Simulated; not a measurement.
# N_i (6-fold void) in GaN (P6_3mc), charge −1, part 2 of 2

How does the lattice of GaN (P6_3mc) respond to N_i (6-fold void) at charge −1, and which states lie at the filling edge? The model is a cell of 72 host atoms with 1 N put in.

Plane-wave PAW DFT, r2SCAN; relaxation and single points of a defect supercell at fixed charge in a uniform background.

So far. Step 2 (Geometry, r2SCAN): Among the atoms that came to bonding distance: N68–N73 1.47 Å (from 1.87).

## (3) Single point

Level of this step: plane-wave PAW DFT, r2SCAN; single point of a charged defect supercell on the structure relaxed with r2SCAN; PAW set soft_1.

The relaxed structure is kept and the sampling changed to a 2×2×2 shifted mesh. This run also reports how far each state near the gap is spread.

The sampling is now a 2×2×2 shifted mesh.

qm1.point/input.yaml reads:

```yaml
crystal:
  checkpoint: "../qm1.relax.run"
  host: checkpoint
total_charge: -1
basis:
  ecutwfc: 500
  xc_grid: 2
hamiltonian:
  xc: r2scan
  pseudopotentials: { kind: paw, paw: { folder: soft_1 } }
kpoints:
  mp_grid: { grid: [2, 2, 2], shift: [0.5, 0.5, 0.5] }
scf:
  occupations: { method: fermi_dirac, width: 0.01 }
  max_iter: 60
output:
  forces: true
  eigenvalues: true
  charged_corrections:
    epsilon: [5.83, 5.83, 6.02]
    static_epsilon: [10.1, 10.1, 11.19]
    defect_position: [0.72109, 0.775513, 0.34375]
  eigenstates: { localisation: true }
  populations: true
  band_densities: [{ bands: [v1, v1] }, { bands: [c1, c1] }]
  write_density: true
  write_potential: true
  volumetric_format: npy
checkpoint:
  read: "../qm1.relax.run"
  write: "../qm1.point.run"
  compress: false
  write_wavefunctions: false
  write_every: 100000
```

Launch:

```bash
> dft run input.yaml --threads 6 --pin off --max-ram 37683MiB --backend cuda --events-out ev --progress --plain --runs-dir out
```

Numbers of over 12 decimals in the logs are rounded to 6 here.

Log:

```text
[...]
crystal.checkpoint: the structure is that of <dir>, a `relax` run, at its step 12: its result, under r2scan at a charge of -1 e; 73 atoms read, 0 with a starting moment; crystal.structure_sha256 for this input is
[...]
GPU FFT provider: cuFFT
GPU libraries: cuBLAS 13.8.2, cuFFT 12.4.0, cuSOLVER 12.3.4
Crystal: 73 atoms, lattice volume = 818.845 Å³
Basis set: ecut = 500 eV, 20899 PW (Γ), exchange–correlation on 144×144×160 points (8 copies of the dense FFT grid, shifted against one another)
Bands: 400, of which v1, the nominal top of the filled ones, is band 327 counted from 1 (326 counted from 0)
Symmetry: 1 space group operations
[...]
k-points: 4 of 8 (time reversal used)
[...]
Stability of the state it starts from, as read at its close in the unpolarized treatment: not read negative (Ritz values of 1 − χ₀K, real part plus size of imaginary part, from 1.0 to 1.3, by its mixing steps under no symmetry)
[...]
GPU buffer pool allocated for 414720 grid points (all kernels)
[...]
SCF iter   7: F=-150718.589819 eV  HF=-150718.589819 eV  |F-HF|=8.67e-9  |Δ(HF+E_count)|=   3.46e-8  Δρ=3.17e-6  dr2=6.48e-8  dr2_τ=7.98e-9  ethr=1.53e-11  ⟨swp⟩=6.0  Hψ=9763  notcnv=0
SCF 1 converged in 7 iterations: F = -150718.589819 eV  dr2 = 6.48e-8
[...]
SCF converged after 7 iterations
Free energy (F): -150718.589819 eV
[...]
Internal energy: -150718.589819 eV  (E = F + TS)
E sigma→0 (E₀):  -150718.589819 eV
Fermi energy:    12.052398 eV
[...]
--- Forces (eV/Å), atoms counted from 1 ---
  atom   1  Ga    -0.00344611     0.01107131     0.00177882
  atom   2  Ga     0.00965362     0.01118027     0.00052550
  [... 30 atoms left out ...]
  atom  33  Ga    -0.02461931     0.00015458     0.00502622
  [... 1 atom left out ...]
  atom  35  N      0.00361959    -0.00604607    -0.00968755
  [... 5 atoms left out ...]
  atom  41  Ga    -0.03867227    -0.03767539     0.03421612
  [... 1 atom left out ...]
  atom  43  N      0.01164966     0.00026699    -0.00505199
  [... 16 atoms left out ...]
  atom  60  N      0.01442997     0.01801342    -0.00647735
  [... 4 atoms left out ...]
  atom  65  Ga     0.03453150    -0.02230294    -0.00263193
  atom  66  Ga    -0.00276286    -0.01130804     0.03243250
  atom  67  N      0.03311124    -0.00993608     0.00180452
  atom  68  N      0.08397579     0.02731963     0.19098858
  [... 4 atoms left out ...]
  atom  73  N     -0.13844706     0.03333529    -0.17361286
  max |Σ_I F_I| component: 2.91e-3 eV/Å
[...]
F Makov-Payne    = n/a  (the rows are of the electrons' constant alone; dft place-levels tells what screens the charge)
[...]
--- Band table (eV) ---
[...]
[... further k-points left out ...]
--- Löwdin populations: 73 sites ---
  site symbol       q [e]
     0     Ga     12.1481
     1     Ga     12.1591
  [... 30 atoms left out ...]
    32     Ga     12.1393
  [... 1 atom left out ...]
    34      N      5.8228
  [... 5 atoms left out ...]
    40     Ga     12.1246
  [... 1 atom left out ...]
    42      N      5.8418
  [... 16 atoms left out ...]
    59      N      5.8315
  [... 4 atoms left out ...]
    64     Ga     12.1450
    65     Ga     12.1444
    66      N      5.8396
    67      N      5.6259
  [... 4 atoms left out ...]
    72      N      5.6100
  spilling = 0.001838 (of n_electrons = 654.000000)
--- Band densities, each state counted as filled ---
  window                                       electrons  max residual (eV)  cut levels
  bands: [v1, v1]                               2.000000             2.7e-9           0
  bands: [c1, c1]                               2.000000             2.6e-5           0
```

Elapsed: 10 s, on 1 × NVIDIA H100 80GB HBM3 with 6 threads of AMD EPYC 7R13 (Zen 3), shared host; peak memory 2.3 GiB; 30 s of CPU time.

Under r2SCAN at a 2×2×2 shifted mesh the largest force component on this structure is 0.19 eV/Å, so it isn't at rest in these settings.

From eigenstates.tsv, first k-point; energies on the run's zero. The participation number counts the atoms that a state is spread over, of 73; bands count from 0.

| spin | band | energy (eV) | occupation | participation | largest share on | share |
| --- | --- | --- | --- | --- | --- | --- |
| both | 321 | 8.947 | 2.00 | 44.6 | N72 | 0.04 |
| both | 322 | 9.012 | 2.00 | 37.9 | N55 | 0.06 |
| both | 323 | 9.190 | 2.00 | 44.4 | N72 | 0.06 |
| both | 324 | 9.223 | 2.00 | 46.5 | N72 | 0.04 |
| both | 325 | 10.862 | 2.00 | 4.8 | N73 | 0.40 |
| both | 326 | 11.287 | 2.00 | 3.6 | N68 | 0.49 |
| both | 327 | 13.427 | 0.00 | 68.8 | N12 | 0.02 |
| both | 328 | 14.166 | 0.00 | 61.3 | N20 | 0.03 |
| both | 329 | 14.217 | 0.00 | 61.0 | N72 | 0.03 |
| both | 330 | 14.464 | 0.00 | 66.4 | Ga65 | 0.03 |
| both | 331 | 14.521 | 0.00 | 63.8 | Ga26 | 0.02 |

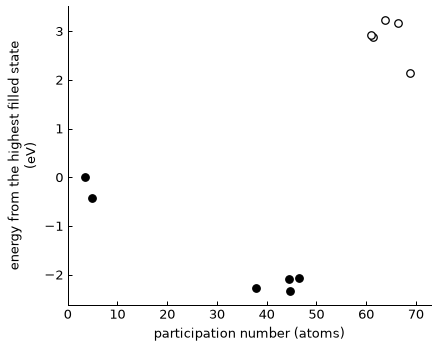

States next to the filling edge at the first k-point: energy against spread. Filled marks are occupied, open marks empty.

Under r2SCAN at the first k-point of a 2×2×2 shifted mesh, the highest filled state is spread over 4 of 73 atoms, and the lowest empty one, 2.14 eV above it, is spread over 69 of 73 atoms.

Valence electrons by atom (Löwdin), nearest atoms first, with the excess over far atoms of the same element, which can also hold differences between inequivalent host sites (the log counts sites from 0):

| atom | distance from the centre (Å) | electrons | excess |
| --- | --- | --- | --- |
| N73 | 1.01 | 5.610 | -0.218 |
| Ga66 | 1.62 | 12.144 | -0.012 |
| Ga41 | 1.90 | 12.125 | -0.032 |
| Ga65 | 1.92 | 12.145 | -0.011 |
| N67 | 2.03 | 5.840 | 0.011 |
| N43 | 2.04 | 5.842 | 0.014 |
| N68 | 2.46 | 5.626 | -0.202 |
| Ga33 | 2.92 | 12.139 | -0.017 |

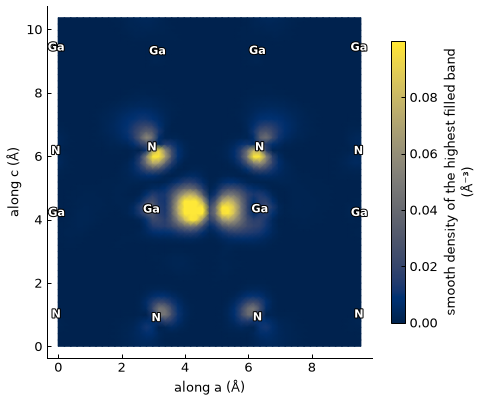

Smooth density of the highest filled band in the ac plane at fractional y = 0.776, through the centre, with atoms of Ga and N within 0.45 Å of it.

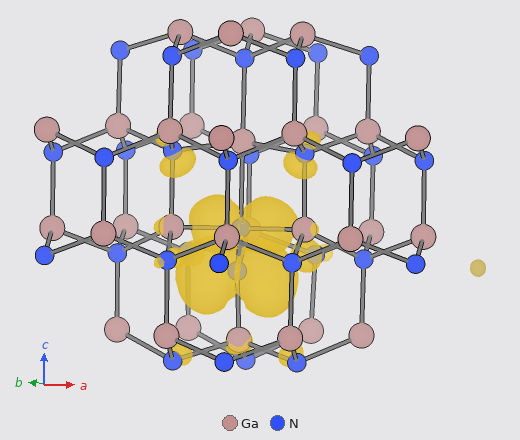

Surface of smooth density of the highest filled band = 0.028 Å⁻³, which holds about 70 % of the integral of its size. Atoms within 5.5 Å of the centre are drawn.

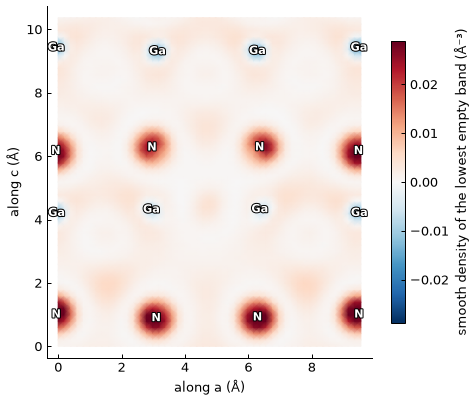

Smooth density of the lowest empty band in the ac plane at fractional y = 0.776, through the centre, with atoms of Ga and N within 0.45 Å of it.

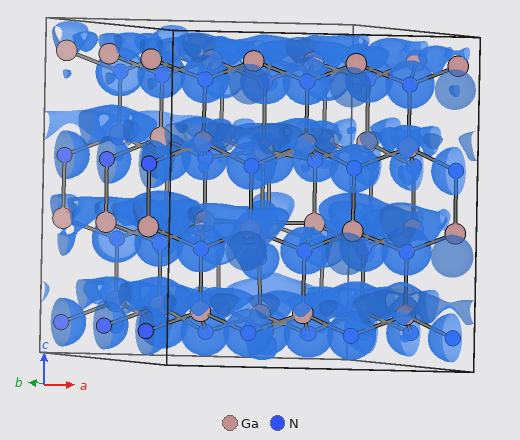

Surfaces of smooth density of the lowest empty band = ±0.0034 Å⁻³, which hold about 50 % of the integral of its size. The two colours are the two signs.

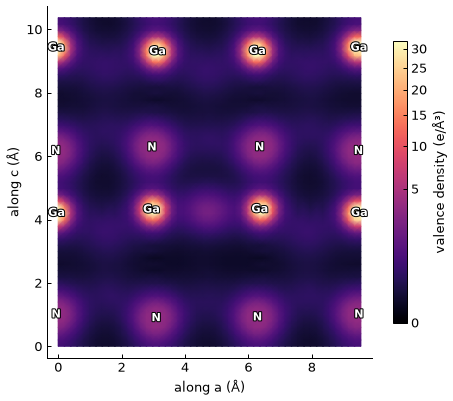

Valence density in the ac plane at fractional y = 0.776, through the centre, with atoms of Ga and N within 0.45 Å of it. It is the smooth field of the valence electrons, not physical close to the nuclei. The colour scale is stretched toward low values.

## (4) Results

```
charge                                                                 : −1
total moment                                                           : none, the run has no spin polarisation
energy gained in the first finished relaxation of this state as set up : 7.67 eV, from the start as set up
largest displacement from the places given at the start                : 1.00 Å
neighbours of N73                                                      : N 1.47, Ga 1.82, Ga 1.84, Ga 2.24, Ga 2.45, N 2.65, N 2.69 Å
correction by place-levels, image charge and alignment (r2SCAN)        : 0.10 eV
highest filled state at the first k-point                              : spread over 4 of 73 atoms
lowest empty state at the first k-point                                : 2.14 eV above it, spread over 69 of 73 atoms
```

**Reading.** At charge −1 the cell relaxes by 7.67 eV from its start (a figure that depends in part on that start) in its first finished relaxation; after the last one (r2SCAN) atoms stand up to 1.00 Å from the places given at the start; at the first k-point the highest filled state is spread over 4 of 73 atoms and the lowest empty one lies 2.14 eV above it. place-levels (r2SCAN) holds charge −1 at 0 μB (lowest) and 2 μB (2.45 eV over the lowest), and puts (0/−1) at 2.10 eV and (−1/−2) at 4.86 eV (no change of the lowest state) above the valence top, with a gap of 2.35 eV. The energy fell by 7.666 eV from the randomly displaced start; against the sites as typed, N73 ends farthest off, by 1.00 Å, once the mean shift is taken out. N73 ends 1.01 Å from where it was put, so the defect's name tells the start alone. Against a neutral run at the same places, place-levels reads the difference in charge as narrow (0.49 Å where it is widest against the cell, wide from 1.43 Å); the carrier so read can be that of either run. Keep in mind: r2SCAN makes the gap too small and tends to spread out bound carriers; force components of up to 0.19 eV/Å remain in a run at the final settings.

[Logs are printed without paths, hosts, clocks, repeated set-up lines and the standing remarks that a program may print on its own settings, such as how far it seeks lower states.]

[Hosts, paths, dates, database ids (printed as entryN), source tags and the programs' standing remarks are cut or masked in the printed files.]

[A defect's name tells the site on which it was built; relaxed atoms can leave that site.]

[For some hosts the program warned that the k-mesh of the response run may be too coarse for force constants and the static dielectric constant; such warnings are not shown here.]
